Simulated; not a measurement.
Run report: AlCu$_{3}$, phonon calculation

AlCu$_{3}$ (Fm-3m, 4 atoms in the cell), computed with DFT LDA, scalar-relativistic, plane waves, PAW, no spin polarisation.

The structure derives from a Materials Project entry. It belongs to a series of runs on one base structure; here: response run with phoccgaus0.005. Figures and captions count atoms from 1; the log counts them from 0 in places.

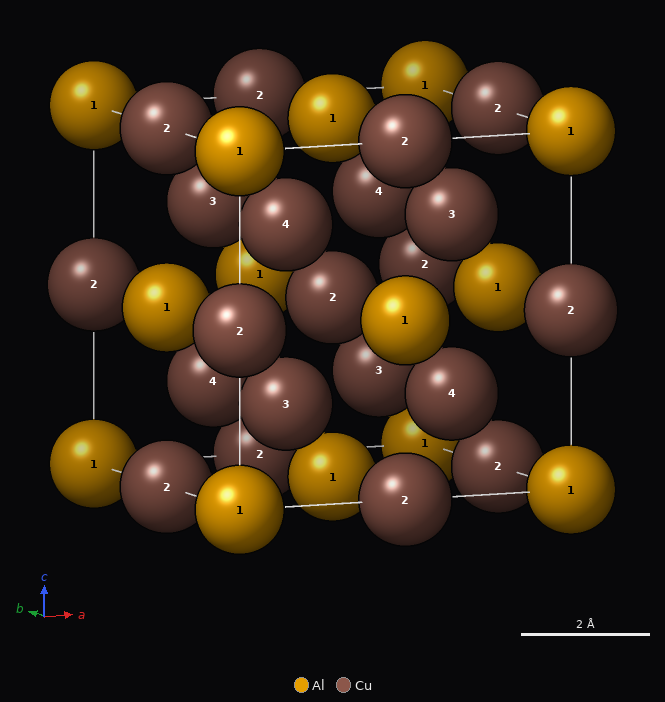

Figure 1. The structure (spheres-only view of the cell 4 times as large as that of the calculation, set on its symmetry axes, seen slightly off an axis; atoms are numbered from 1 in the order of the input).

The input
```yaml
crystal:
  lattice:
    - [0.0, 2.8500014746, 2.8500014746]
    - [2.8500014746, 0.0, 2.8500014746]
    - [2.8500014746, 2.8500014746, 0.0]
  atoms:
    - { symbol: Al, position: [0.0, 0.0, 0.0] }
    - { symbol: Cu, position: [0.5, 0.5, 0.5] }
    - { symbol: Cu, position: [0.25, 0.25, 0.25] }
    - { symbol: Cu, position: [0.75, 0.75, 0.75] }
basis:
  ecutwfc: 420
kpoints:
  mp_grid: { grid: [12, 12, 12] }
hamiltonian:
  xc: lda
scf:
  occupations: { method: gaussian, width: 0.005 }
output:
  eigenvalues: true
phonons:
  method: dfpt
```

Machine: 1 thread of Intel Xeon (Sapphire Rapids), 32 GiB of memory available, shared host.

Command:
```bash
dft run input.yaml --threads 1 --pin off --max-ram 3072MiB --backend cpu --events-out ev --progress --plain --runs-dir out
```

Output
```
zone centre: on kpoints.mp_grid the ground state, and the responses unless they are solved on pairs of k-points, stand on 163 of the mesh's 1728 k-points, reduced under 8 symmetry operations, with k and −k counted as one. Each operation leaves every solved displacement unchanged or reverses it
Engine: dft, x86_64-unknown-linux-gnu
Pseudopotentials: kind: paw
Pseudopotential: Al, paw, valence charge 3, recommended cutoff 420 eV (normal), Al.paw
Pseudopotential: Cu, paw, valence charge 19, recommended cutoff 420 eV (normal), Cu.paw
Functional definition: SPW92
  exchange = slater_x
  correlation = pw_c
Crystal: 4 atoms, lattice volume = 46.298 Å³
Basis set: ecut = 420 eV, 893 PW (Γ), exchange–correlation on 54×54×54 points (8 copies of the dense FFT grid, shifted against one another)
Bands: 36, of which v1, the nominal top of the filled ones, is band 30 counted from 1 (29 counted from 0)
Symmetry: 48 space group operations
k-points: 163 of 1728 (irreducible under 8 space group operations, time reversal used)
Non-local potential: Al, projectors of the file, l = 0: 2, l = 1: 2, l = 2: 1
Non-local potential: Cu, projectors of the file, l = 0: 3, l = 1: 2, l = 2: 3, l = 3: 1
PAW form: soft (Blöchl's): semilocal exchange-correlation on the pseudo side does not see the compensation charge
PAW frozen core: Al, regenerated for the run's functional, and the local potential with it (the file was generated under x = pbe(κ = 0.804, μ = 0.2195149727645171), c = pbe(β = 0.06672455060314922))
PAW frozen core: Cu, regenerated for the run's functional, and the local potential with it (the file was generated under x = pbe(κ = 0.804, μ = 0.2195149727645171), c = pbe(β = 0.06672455060314922))
PAW one-centre angular grid: Al, 110 points (default); XC on 64 Gauss nodes
PAW one-centre angular grid: Cu, 590 points (default); XC on 64 Gauss nodes
Initial density: superposition of atomic densities (neutral atoms: chi_scale 0, normalization atom), corrected by the library's trained network
Initial wavefunctions: pseudopotential atomic-orbital guess
Functional: x = slater, c = lda
SCF iter   1: F=—  HF=-20180.792575 eV  |F-HF|=—  |Δ(HF+E_count)|=         —  Δρ=1.45e-2  dr2=3.81e-2  ethr=1.77e-3  ⟨swp⟩=5.5  Hψ=21198  notcnv=0
preconditioner: auto → none  [insulator: Δε(μ)=0.019 eV  Ē_g=9.170 eV  σ=0.005 eV  W_gap=0.79  n_scr=14 (ndim 8)  ℏωp=32.7 eV  f_vac=0.001  D(μ)=2.25/eV (n_scr^D=14)  ε∞_Penn≈13.8]
SCF iter   2: F=—  HF=-20180.781107 eV  |F-HF|=—  |Δ(HF+E_count)|=   1.15e-2  Δρ=2.93e-3  dr2=3.54e-3  ethr=6.35e-5  ⟨swp⟩=2.5  Hψ=11740  notcnv=0  defer=249
SCF iter   3: F=—  HF=-20180.780168 eV  |F-HF|=—  |Δ(HF+E_count)|=   9.40e-4  Δρ=1.43e-3  dr2=3.89e-4  ethr=5.90e-6  ⟨swp⟩=2.0  Hψ=8961  notcnv=0  defer=249
SCF iter   4: F=—  HF=-20180.780134 eV  |F-HF|=—  |Δ(HF+E_count)|=   3.32e-5  Δρ=7.64e-5  dr2=1.79e-6  ethr=6.48e-7  ⟨swp⟩=2.2  Hψ=7357  notcnv=0  defer=249
SCF iter   5: F=—  HF=-20180.780135 eV  |F-HF|=—  |Δ(HF+E_count)|=   3.06e-7  Δρ=5.12e-5  dr2=6.90e-7  ethr=2.98e-9  ⟨swp⟩=2.0  Hψ=10147  notcnv=0  defer=249
SCF iter   6: F=—  HF=-20180.780134 eV  |F-HF|=—  |Δ(HF+E_count)|=   1.59e-7  Δρ=1.01e-5  dr2=3.01e-8  ethr=1.15e-9  ⟨swp⟩=2.1  Hψ=7670  notcnv=0  defer=249
SCF iter   7: F=—  HF=-20180.780134 eV  |F-HF|=—  |Δ(HF+E_count)|=   5.35e-9  Δρ=1.86e-6  dr2=9.52e-10  ethr=5.02e-11  ⟨swp⟩=2.0  Hψ=7156  notcnv=0  defer=249
SCF iter   8: F=-20180.780134 eV  HF=-20180.780134 eV  |F-HF|=1.46e-11  |Δ(HF+E_count)|=  1.02e-10  Δρ=1.72e-7  dr2=6.61e-12  ethr=1.00e-12  ⟨swp⟩=7.2  Hψ=32440  notcnv=0
SCF 1 converged in 8 iterations: F = -20180.780134 eV  dr2 = 6.61e-12
  greatest PAW one-centre occupation: 1.000 electrons in one spin orbital (limit 2), on the Cu atom at site 1 (counted from 0), in its partial waves of l = 0
```

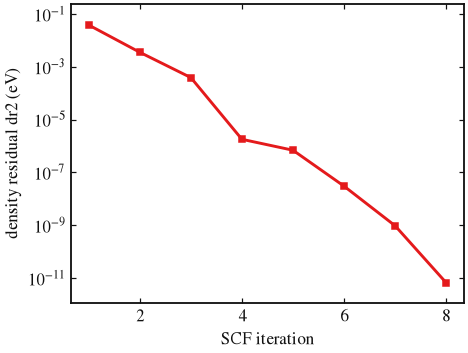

Figure 2. Convergence of the self-consistent field: density residual dr2 against the SCF iteration. The residual falls at every step.

```
DFPT response loops at Γ: preconditioner auto → Kerker (q_TF=auto, 2.849 Å⁻¹) (partly filled bands, converged f_vac=0.001); β = 1.00, the filter's whole step (`scf.mixing.beta` (0.50) is not read by the response loops under this deck's `scf.mixing.preconditioner`; to damp them name `kerker` or `kerker_dos`, under which they read `scf.mixing.beta`, and type it under 1.00, their step now; both keys bind the ground state too); Broyden in place of MSR1
SCF converged after 8 iterations
Free energy (F): -20180.780134 eV
Harris-Foulkes:  -20180.780134 eV  (|F-HF|=1.46e-11)
Internal energy: -20180.780106 eV  (E = F + TS)
E sigma→0 (E₀):  -20180.780120 eV
Entropy (-TS):   -0.000028 eV (-0.007 meV/atom)
Fermi energy:    15.800206 eV
--- Per-component energies (eV) ---
  E_band       = -1125.650641
  E_kinetic    = 929.814897
  E_local      = -13695.527699  (includes V_loc(G=0)·N_el)
  E_nonlocal   = 1189.332600
  E_hartree    = 6092.686289
  E_xc         = -310.620136
  E_vxc        = -381.180637  (∫ρ·V_xc dr)
  E_paw        = -5219.441103  (= ΣΔE_a)
  E_vpaw       = -1353.462931  (= ΣTr[D̂ρ^β])
  E_aug_tail   = 0.000532  (compensation charges beyond the density's cutoff)
  E_ewald      = -9168.430183
  E_core_change = 1.404697  (= ΣΔE_core)
  E_smearing   = -0.000028  (= −TS)
  E_closure    = 0.000000  (closes the sum)
  Σ components = -20180.780134   (vs F -20180.780134, Δ=0.00e0)
--- Band table (eV; the first three rows and the last of 163) ---
  k-point 0: bands = ["-96.6649", "-96.6617", "-96.3374", "-54.4835", "-54.4835", "-54.4835", "-54.4738", "-54.4738", "-54.4738", "-54.1496", "-54.1496", "-54.1496", "4.8855", "10.8733", "10.8733", "10.9795", "10.9795", "10.9795", "11.8396", "11.8396", "11.8396", "12.9415", "12.9415", "12.9415", "13.1443", "13.1443", "13.2626", "13.2626", "19.6460", "19.6460", "19.6460", "20.1566", "20.1566", "20.1566", "21.1526", "22.5165"]
  k-point 1: bands = ["-96.6649", "-96.6618", "-96.3374", "-54.4838", "-54.4834", "-54.4834", "-54.4740", "-54.4740", "-54.4735", "-54.1497", "-54.1496", "-54.1496", "4.9850", "10.8485", "10.8485", "10.9387", "11.0491", "11.0491", "11.8312", "11.8312", "11.8447", "12.8622", "12.8813", "12.8813", "13.1779", "13.1779", "13.2547", "13.2547", "18.2801", "19.2680", "19.2680", "20.3753", "20.5850", "20.5850", "21.7322", "22.4711"]
  k-point 2: bands = ["-96.6647", "-96.6620", "-96.3375", "-54.4842", "-54.4832", "-54.4832", "-54.4744", "-54.4744", "-54.4729", "-54.1500", "-54.1494", "-54.1494", "5.2809", "10.8205", "10.8419", "10.8419", "11.1816", "11.1816", "11.8100", "11.8100", "11.8123", "12.6670", "12.7528", "12.7528", "13.2097", "13.2097", "13.2527", "13.2527", "16.6739", "18.8427", "18.8427", "20.1579", "20.7926", "20.7926", "22.0012", "22.3878"]
  k-point 162: bands = ["-96.6631", "-96.6631", "-96.3377", "-54.4912", "-54.4855", "-54.4800", "-54.4800", "-54.4686", "-54.4686", "-54.1502", "-54.1502", "-54.1473", "9.0417", "9.8516", "9.8516", "10.3677", "11.6976", "11.7058", "11.7591", "11.7591", "12.0263", "12.0263", "12.4730", "12.6335", "13.1868", "13.1868", "13.3770", "13.3850", "13.5557", "13.7913", "13.7913", "21.5470", "21.5470", "21.6626", "21.7666", "27.1740"]
--- Phonons (Γ-DFPT): 3 representative perturbations + reference, on 163 of 1728 k-points (Σ response iterations 12) ---
  k mesh reduced under 8 symmetry operations, with k and −k counted as one. Each operation leaves every solved displacement unchanged or reverses it
  ASR residual: 1.092e-4 → 0.000e0 eV/Å²; symmetrization residual: 3.063e-6 eV/Å²
  ASR residual per site (eV/Å²): 1.75e-5 1.09e-4 1.27e-5 1.27e-5
  Γ frequencies (cm⁻¹): 0.00 0.00 0.00 167.63 167.63 167.63 199.53 199.53 199.53 305.68 305.68 305.68
  non-analytic LO–TO correction: not included (Born effective charges unavailable; polar crystals: no LO–TO splitting at Γ)
```

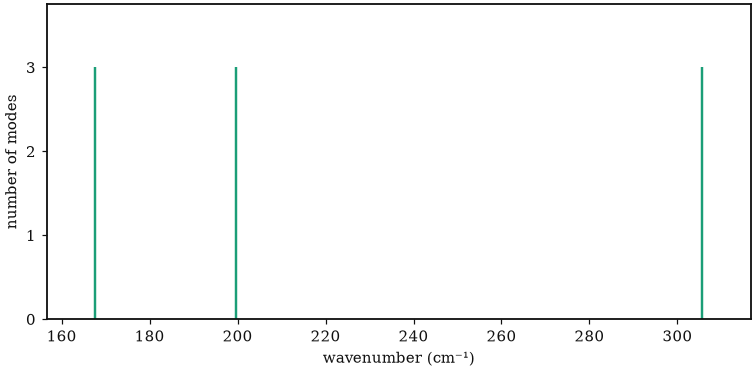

Figure 3. Optical phonons at the zone centre (no LO–TO term); neighbouring modes closer than 3 cm⁻¹ are counted in one stick. 9 modes from 168 to 306 cm⁻¹, none imaginary.

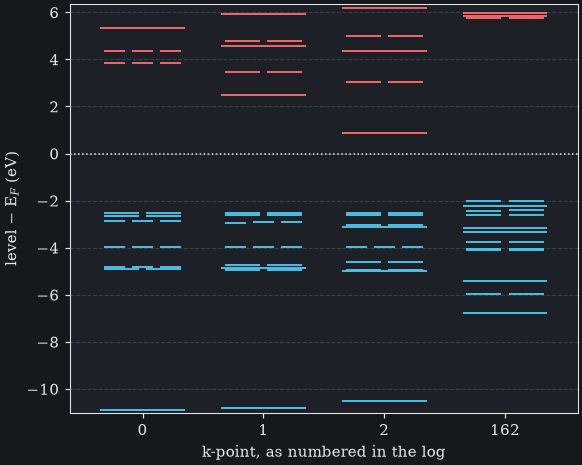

Figure 4. Kohn–Sham levels near the Fermi level (dotted) at the few k-points that the log prints; levels within 0.02 eV of each other stand side by side. The system is metallic on the full mesh.

Summary

| quantity | value |
| --- | --- |
| outcome | converged |
| space group (tolerance 0.01 Å) | Fm-3m (225) |
| electrons treated | 60 |
| free energy | −20180.7801 eV |
| Fermi energy | 15.800 eV |
| gap on the k-point mesh | none (metallic) |
| wall time | 84 s |
| peak memory | 1.2 GiB |

Notes

Results for this metal are sensitive to the k-point mesh.
